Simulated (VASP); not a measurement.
# The band structure of PtGe, by element

PtGe, orthorhombic, space group Pnma (No. 62), with a = 5.760 Å, b = 3.724 Å and c = 6.122 Å. Calculated in VASP with the r²SCAN functional (5 × 7 × 5 k-points). The size of the dots shows how much of each state lies on each element, as shares of the weight projected on atoms.

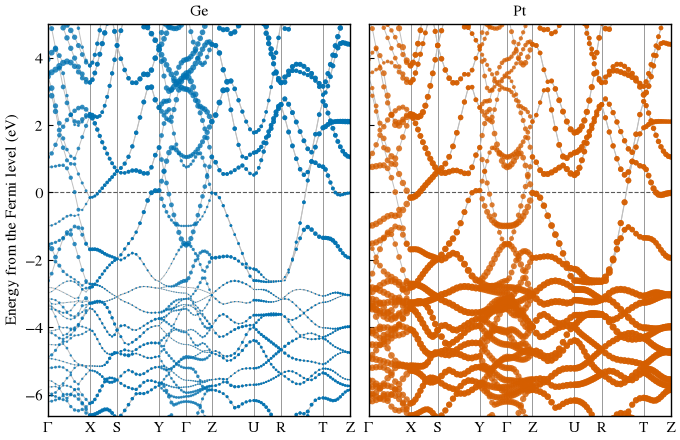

Within 0.3 eV of the Fermi level the states on these lines have 73 % of their weight on Pt and 27 % on Ge. The run leaves out spin–orbit coupling, which for Pt splits and shifts bands noticeably.

The run (VASP, SCF and bands, r2SCAN, GePt, 8 atoms, k-mesh 5×7×5, cutoff 410 eV) took 12 min on 4 MPI ranks of AMD EPYC 7R43 (Zen 3), shared host.
